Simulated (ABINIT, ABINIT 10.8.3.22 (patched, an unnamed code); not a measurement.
**Converging GW for Li3OBr (Pm-3m) in ABINIT**

Aim: raise bands and screening cutoff together for Li3OBr (Pm-3m) and follow gap and time.

Program: ABINIT 10.8.3.22 (patched build). Level of theory: LDA and many-body steps on it, plane waves. Results are calculated unless marked as measured.

## 1. The structure

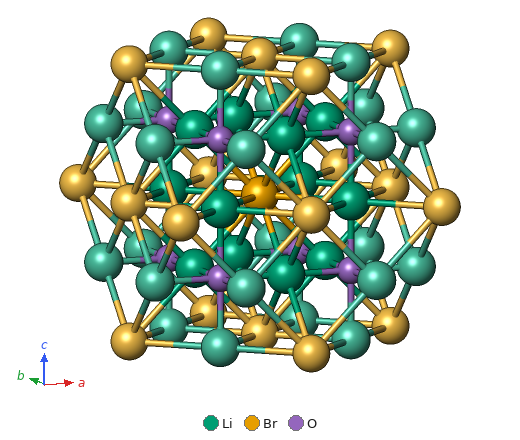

Start, viewed slightly off an axis; lithium teal, bromine orange, oxygen purple. Some periodic images of atoms are drawn too.

The cell and positions are those that the Materials Project relaxed with its own functionals (PBE, PBE+U or r2SCAN), kept fixed.

## 2. Empty states on the mesh, 2×2×2 mesh, 121 bands

This step: ABINIT 10.8.3.22 (patched build); DFT, LDA, plane waves, norm-conserving pseudopotentials.

The sums over transitions need many empty states on a uniform mesh; this step solves for them.

run.abi reads:

```
acell 3*1.0 Angstrom
rprim 
  3.948643000000 0.000000000000 0.000000000000
  0.000000000000 3.948643000000 0.000000000000
  0.000000000000 0.000000000000 3.948643000000
ntypat 3
znucl 3 35 8
natom 5
typat 1 1 1 2 3
xred 
  0.500000000000 0.000000000000 0.000000000000
  0.000000000000 0.000000000000 0.500000000000
  0.000000000000 0.500000000000 0.000000000000
  0.500000000000 0.500000000000 0.500000000000
  0.000000000000 0.000000000000 0.000000000000
pp_dirpath "pseudos"
pseudos "Li.upf, Br.upf, O.upf"
ecut 36
ngkpt 2 2 2
nshiftk 1
shiftk 0 0 0
kptopt 1
chksymbreak 0
iscf -2
irdden 1
istwfk *1
nband 121
nbdbuf 10
tolwfr 1e-09
nstep 60
prtvol 0
indata_prefix "in"
outdata_prefix "out"
tmpdata_prefix "tmp"
```

Run with:

```
abinit run.abi > log
```

Numbers of over 12 decimals in the logs are rounded to 6 here.

Log:

```text
.Version 10.8.3.22 of ABINIT. v10.8.2 released Aug 2026.

 Symmetries : space group Pm -3 m (#221); Bravais cP (primitive cubic)
[... echo of the input left out ...]
== DATASET  1 ==================================================================
-   mpi_nproc: 1, omp_nthreads: -1 (-1 if OMP is not activated)

--- !DatasetInfo
iteration_state: {dtset: 1, }
dimensions: {natom: 5, nkpt: 4, mband: 121, nsppol: 1, nspinor: 1, nspden: 1, mpw: 4337, }
cutoff_energies: {ecut:  36.0, pawecutdg:  -1.0, }
[...]
2.75119    2.75897    2.75897    2.75897    2.78200    2.78200    2.85223    2.87217
   2.87217    2.87217    2.91805    2.93663    2.93663    2.93664    2.97380    2.97402
   3.00223
 prteigrs : prtvol=0 or 1, do not print more k-points.

== END DATASET(S) ==============================================================
================================================================================

 -outvars: echo values of variables after computation  --------
            nband         121
             nkpt           4
          spgroup         221
 [... the other variables as echoed above ...]

 Calculation completed.
```

The job ended after 47 s (1 MPI rank of Arm Neoverse V2, shared host; peak memory 0.1 GiB).

Numbers from this step:

```yaml
gap: 4.253 eV
k_of_the_valence_top: 0.5, 0.5, 0
k_of_the_conduction_bottom: 0.5, 0.5, 0
least_direct_gap: 4.253 eV
k_points_computed: 4
lowest_point_of_the_top_converged_band_above_the_valence_top: 72.5167 eV
```

On this mesh the gap is 4.253 eV.

The density comes from a self-consistent run that is not shown.

## 3. Screening, 2×2×2 mesh, 23 bands, screening to 62.6 eV

The RPA dielectric matrix is built and inverted for each q.

This step: RPA screening on LDA, plane waves, norm-conserving pseudopotentials.

Edit run.abi of step 2 so:

```diff
@@ -23,10 +23,11 @@
 chksymbreak 0
-iscf -2
-irdden 1
 istwfk *1
-nband 121
-nbdbuf 10
-tolwfr 1e-09
-nstep 60
-prtvol 0
+occopt 1
+irdwfk 1
+optdriver 3
+nband 23
+ecuteps 2.3
+inclvkb 2
+awtr 1
+symchi 1
 indata_prefix "in"
```

Run with:

```
abinit run.abi > log
```

Log:

```text
.Version 10.8.3.22 of ABINIT. v10.8.2 released Aug 2026.

 Symmetries : space group Pm -3 m (#221); Bravais cP (primitive cubic)
[... echo of the input left out ...]
== DATASET  1 ==================================================================
-   mpi_nproc: 1, omp_nthreads: -1 (-1 if OMP is not activated)

--- !DatasetInfo
iteration_state: {dtset: 1, }
dimensions: {natom: 5, nkpt: 4, mband: 23, nsppol: 1, nspinor: 1, nspden: 1, mpw: 4337, }
cutoff_energies: {ecut:  36.0, pawecutdg:  -1.0, }
electrons: {nelect:   2.20000000E+01, charge:   0.00000000E+00, occopt:   1.00000000E+00, tsmear:   1.00000000E-02, }

 SCREENING: Calculation of the susceptibility and dielectric matrices

 Based on a program developped by R.W. Godby, V. Olevano, G. Onida, and L. Reining.
 Incorporated in ABINIT by V. Olevano, G.-M. Rignanese, and M. Torrent.
.Using double precision arithmetic ; gwpc =  8

[... cell and pseudopotentials left out ...]
--------------------------------------------------------------------------------

 ==== K-mesh for the wavefunctions ====
 Number of points in the irreducible wedge :     4
[... list of points left out ...]
 Together with 48 symmetry operations and time-reversal symmetry
 yields     8 points in the full Brillouin Zone.

 ==== Q-mesh for the screening function ====
 Number of points in the irreducible wedge :     4
[... list of points left out ...]
 Together with 48 symmetry operations and time-reversal symmetry
 yields     8 points in the full Brillouin Zone.

 setmesh: FFT mesh size selected  =    25x   25x   25
          total number of points  =        15625

 vcoul_init : cutoff-mode = AUXILIARY_FUNCTION
 q-points for optical limit:   1
     1)      0.000010    0.000020    0.000030

- screening: taking advantage of time-reversal symmetry
- Maximum band index for partially occupied states nbvw = 11
- Remaining bands to be divided among processors   nbcw = 12
- Number of bands treated by each node ~12

 Number of electrons calculated from density =   22.0000; Expected =   22.0000
 average of density, n =  0.052952
 r_s =    1.6520
 omega_plasma =   22.1971 [eV]

 calculating chi0 at frequencies [eV] :
  1    0.000000E+00    0.000000E+00
  2    0.000000E+00    2.219713E+01

--------------------------------------------------------------------------------
  q-point number  1        q = ( 0.000000, 0.000000, 0.000000) [r.l.u.]
--------------------------------------------------------------------------------
[... chi0 elements left out ...]
 For q-point:  0.000010 0.000020 0.000030
  dielectric constant =   4.3999
  dielectric constant without local fields =   4.8711

  Average fulfillment of the sum rule on Im[epsilon] for q-point    1 :     19.08  [%]
[... wings left out ...]
  q-point number  2        q = ( 0.500000, 0.000000, 0.000000) [r.l.u.]
--------------------------------------------------------------------------------
[... chi0 elements left out ...]
  Average fulfillment of the sum rule on Im[epsilon] for q-point    2 :     33.48  [%]

 [... 2 further q-points ...]
```

The job ended after 3.1 s (1 MPI rank; peak memory 0.15 GiB).

This step gave:

* ε∞ with local fields, on this mesh, along the program's q direction: 4.400
* the same without local fields: 4.871
* plasma frequency: 22.20 eV
* plane waves in the screening matrix: 81

Local fields lower ε∞ by 10 %. On a Γ-centred mesh this coarse the value itself is usually too large, while a short band sum pulls it down.

## 4. 23 bands, 62.6 eV

The self-energy is evaluated for the states that the input lists, and the levels follow from it, in one-shot runs by the linearised quasiparticle equation.

This step: G0W0 on LDA, plane waves, norm-conserving pseudopotentials.

Edit run.abi of step 3 so:

```diff
@@ -26,8 +26,17 @@
 irdwfk 1
-optdriver 3
+optdriver 4
 nband 23
+gwcalctyp 0
+ecutsigx 36
+symsigma 1
+nkptgw 2
+kptgw 
+  0.5000000000 0.5000000000 0.0000000000
+  0.0000000000 0.0000000000 0.0000000000
+bdgw 
+  10 13
+  9 14
 ecuteps 2.3
-inclvkb 2
-awtr 1
-symchi 1
+irdscr 1
+ppmodel 1
 indata_prefix "in"
```

Run with:

```
abinit run.abi > log
```

Log:

```text
.Version 10.8.3.22 of ABINIT. v10.8.2 released Aug 2026.

 Symmetries : space group Pm -3 m (#221); Bravais cP (primitive cubic)
[... echo of the input left out ...]
== DATASET  1 ==================================================================
-   mpi_nproc: 1, omp_nthreads: -1 (-1 if OMP is not activated)

--- !DatasetInfo
iteration_state: {dtset: 1, }
dimensions: {natom: 5, nkpt: 4, mband: 23, nsppol: 1, nspinor: 1, nspden: 1, mpw: 4337, }
cutoff_energies: {ecut:  36.0, pawecutdg:  -1.0, }
electrons: {nelect:   2.20000000E+01, charge:   0.00000000E+00, occopt:   1.00000000E+00, tsmear:   1.00000000E-02, }

 SIGMA: Calculation of the GW corrections

 Based on a program developped by R.W. Godby, V. Olevano, G. Onida, and L. Reining.
 Incorporated in ABINIT by V. Olevano, G.-M. Rignanese, and M. Torrent.
.Using double precision arithmetic ; gwpc =  8

[... cell and pseudopotentials left out ...]
--------------------------------------------------------------------------------

 ==== K-mesh for the wavefunctions ====
 Number of points in the irreducible wedge :     4
[... list of points left out ...]
 Together with 48 symmetry operations and time-reversal symmetry
 yields     8 points in the full Brillouin Zone.

 ==== Q-mesh for screening function ====
 Number of points in the irreducible wedge :     4
[... list of points left out ...]
 Together with 48 symmetry operations and time-reversal symmetry
 yields     8 points in the full Brillouin Zone.

 vcoul_init : cutoff-mode = AUXILIARY_FUNCTION
 q-points for optical limit:   1
     1)      0.000010    0.000020    0.000030
 setmesh: FFT mesh size selected  =    45x   45x   45
          total number of points  =        91125

 Number of electrons calculated from density =   22.0000; Expected =   22.0000
 average of density, n =  0.052952
 r_s =    1.6520
 omega_plasma =   22.1971 [eV]

 === KS Band Gaps ===
  >>>> For spin  1
   Minimum direct gap =   4.2527 [eV], located at k-point      :   0.5000  0.5000  0.0000
   Fundamental gap    =   4.2527 [eV], Top of valence bands at :   0.5000  0.5000  0.0000
                                       Bottom of conduction at :   0.5000  0.5000  0.0000
 SIGMA fundamental parameters:
 PLASMON POLE MODEL  1
 number of plane-waves for SigmaX                 4337
 number of plane-waves for SigmaC and W             81
 number of plane-waves for wavefunctions          4337
 number of bands                                    23
 number of independent spin polarizations            1
 number of spinorial components                      1
 number of k-points in IBZ                           4
 number of q-points in IBZ                           4
 number of symmetry operations                      48
 number of k-points in BZ                            8
 number of q-points in BZ                            8
 number of frequencies for dSigma/dE                 9
 frequency step for dSigma/dE [eV]                0.25
 number of omega for Sigma on real axis              0
 max omega for Sigma on real axis  [eV]           0.00
 zcut for avoiding poles [eV]                     0.10

 EPSILON^-1 parameters (SCR file):
 dimension of the eps^-1 matrix on file             81
 dimension of the eps^-1 matrix used                81
 number of plane-waves for wavefunctions          4337
 number of bands                                    23
 number of q-points in IBZ                           4
 number of frequencies                               2
 number of real frequencies                          1
 number of imag frequencies                          1

 matrix elements of self-energy operator (all in [eV])

 Perturbative Calculation

--- !SelfEnergy_ee
iteration_state: {dtset: 1, }
kpoint     : [   0.500,    0.500,    0.000, ]
spin       : 1
KS_gap     :    4.253
QP_gap     :    6.356
Delta_QP_KS:    2.103
data: !SigmaeeData |
     Band     E0 <VxcDFT>   SigX SigC(E0)      Z dSigC/dE  Sig(E)    E-E0       E
       10   1.879 -17.936 -22.847   4.611   0.772  -0.296 -18.168  -0.231   1.648
       11   1.879 -17.936 -22.847   4.611   0.772  -0.296 -18.168  -0.231   1.648
       12   6.132  -8.594  -3.577  -2.795   0.842  -0.187  -6.722   1.872   8.004
       13   7.831 -10.111  -5.108  -2.710   0.840  -0.191  -8.186   1.925   9.756

--- !SelfEnergy_ee
iteration_state: {dtset: 1, }
kpoint     : [   0.000,    0.000,    0.000, ]
spin       : 1
KS_gap     :    4.876
QP_gap     :    6.894
Delta_QP_KS:    2.018
data: !SigmaeeData |
     Band     E0 <VxcDFT>   SigX SigC(E0)      Z dSigC/dE  Sig(E)    E-E0       E
        9   1.464 -16.850 -21.555   4.396   0.778  -0.285 -17.090  -0.240   1.224
       10   1.464 -16.850 -21.555   4.396   0.778  -0.285 -17.090  -0.240   1.224
       11   1.464 -16.850 -21.555   4.396   0.778  -0.285 -17.090  -0.240   1.224
       12   6.340 -10.237  -5.215  -2.893   0.835  -0.198  -8.459   1.778   8.118
       13   8.012  -8.680  -3.736  -2.712   0.841  -0.189  -6.803   1.878   9.890
       14   8.012  -8.680  -3.736  -2.712   0.841  -0.189  -6.803   1.878   9.890

== END DATASET(S) ==============================================================
================================================================================

 -outvars: echo values of variables after computation  --------
           etotal      0.0000000000E+00
            nband          23
             nkpt           4
          spgroup         221
 [... the other variables as echoed above ...]

 Calculation completed.
```

It took 2.9 s on 1 MPI rank; peak memory 0.18 GiB.

Numbers from this step:

```yaml
g0w0_gap_on_the_points_computed: 6.356 eV
starting_gap_on_the_mesh: 4.253 eV
k_of_the_valence_top: 0.5, 0.5, 0
k_of_the_conduction_bottom: 0.5, 0.5, 0
z_at_the_valence_top: 0.772
z_at_the_conduction_bottom: 0.842
least_direct_g0w0_gap_on_the_computed_points: 6.356 eV
```

The gap on the mesh goes from 4.25 eV to 6.36 eV, a correction of +2.10 eV.

## 5. Screening, 2×2×2 mesh, 51 bands, screening to 114.3 eV

This step: RPA screening on LDA, plane waves, norm-conserving pseudopotentials.

Edit run.abi of step 4 so:

```diff
@@ -26,17 +26,8 @@
 irdwfk 1
-optdriver 4
-nband 23
-gwcalctyp 0
-ecutsigx 36
-symsigma 1
-nkptgw 2
-kptgw 
-  0.5000000000 0.5000000000 0.0000000000
-  0.0000000000 0.0000000000 0.0000000000
-bdgw 
-  10 13
-  9 14
-ecuteps 2.3
-irdscr 1
-ppmodel 1
+optdriver 3
+nband 51
+ecuteps 4.2
+inclvkb 2
+awtr 1
+symchi 1
 indata_prefix "in"
```

Run with:

```
abinit run.abi > log
```

Log:

```text
.Version 10.8.3.22 of ABINIT. v10.8.2 released Aug 2026.

 Symmetries : space group Pm -3 m (#221); Bravais cP (primitive cubic)
[... echo of the input left out ...]
== DATASET  1 ==================================================================
-   mpi_nproc: 1, omp_nthreads: -1 (-1 if OMP is not activated)

--- !DatasetInfo
iteration_state: {dtset: 1, }
dimensions: {natom: 5, nkpt: 4, mband: 51, nsppol: 1, nspinor: 1, nspden: 1, mpw: 4337, }
cutoff_energies: {ecut:  36.0, pawecutdg:  -1.0, }
electrons: {nelect:   2.20000000E+01, charge:   0.00000000E+00, occopt:   1.00000000E+00, tsmear:   1.00000000E-02, }

 SCREENING: Calculation of the susceptibility and dielectric matrices

 Based on a program developped by R.W. Godby, V. Olevano, G. Onida, and L. Reining.
 Incorporated in ABINIT by V. Olevano, G.-M. Rignanese, and M. Torrent.
.Using double precision arithmetic ; gwpc =  8

[... cell and pseudopotentials left out ...]
--------------------------------------------------------------------------------

 ==== K-mesh for the wavefunctions ====
 Number of points in the irreducible wedge :     4
[... list of points left out ...]
 Together with 48 symmetry operations and time-reversal symmetry
 yields     8 points in the full Brillouin Zone.

 ==== Q-mesh for the screening function ====
 Number of points in the irreducible wedge :     4
[... list of points left out ...]
 Together with 48 symmetry operations and time-reversal symmetry
 yields     8 points in the full Brillouin Zone.

 setmesh: FFT mesh size selected  =    27x   27x   27
          total number of points  =        19683

 vcoul_init : cutoff-mode = AUXILIARY_FUNCTION
 q-points for optical limit:   1
     1)      0.000010    0.000020    0.000030

- screening: taking advantage of time-reversal symmetry
- Maximum band index for partially occupied states nbvw = 11
- Remaining bands to be divided among processors   nbcw = 40
- Number of bands treated by each node ~40

 Number of electrons calculated from density =   22.0000; Expected =   22.0000
 average of density, n =  0.052952
 r_s =    1.6520
 omega_plasma =   22.1971 [eV]

 calculating chi0 at frequencies [eV] :
  1    0.000000E+00    0.000000E+00
  2    0.000000E+00    2.219713E+01

--------------------------------------------------------------------------------
  q-point number  1        q = ( 0.000000, 0.000000, 0.000000) [r.l.u.]
--------------------------------------------------------------------------------
[... chi0 elements left out ...]
 For q-point:  0.000010 0.000020 0.000030
  dielectric constant =   4.4573
  dielectric constant without local fields =   5.0064

  Average fulfillment of the sum rule on Im[epsilon] for q-point    1 :     49.18  [%]
[... wings left out ...]
  q-point number  2        q = ( 0.500000, 0.000000, 0.000000) [r.l.u.]
--------------------------------------------------------------------------------
[... chi0 elements left out ...]
  Average fulfillment of the sum rule on Im[epsilon] for q-point    2 :     59.79  [%]

 [... 2 further q-points ...]
```

Elapsed: 6.4 s, on 1 MPI rank; peak memory 0.17 GiB.

Numbers from this step:

```
ε∞ with local fields, on this mesh, along the program's q direction : 4.457
the same without local fields                                       : 5.006
plasma frequency                                                    : 22.20 eV
plane waves in the screening matrix                                 : 171
```

[end of part 1 of 2]

[Paths, hosts, dates, memory and timing lines, banners, echoed tables and standing remarks are left out of the program output.]

[Logs are printed without paths, hosts, clocks, repeated set-up lines and the standing remarks that a program may print on its own settings, such as how far it seeks lower states.]

[Runs of the session that timed out or met a known fault of the program may be left out.]

[Hosts, paths, dates, database ids (printed as entryN), source tags and the programs' standing remarks are cut or masked in the printed files.]

[G0W0 gaps are taken among the corrected bands and points alone; a level outside them can change the order at an edge.]

[Where the unnamed code stands beside ABINIT at settings called matched, ABINIT's density can come from a denser mesh and the files from another edition; pairs whose starting gaps differed by over 0.03 eV were left out, so agreement reads better than it is.]
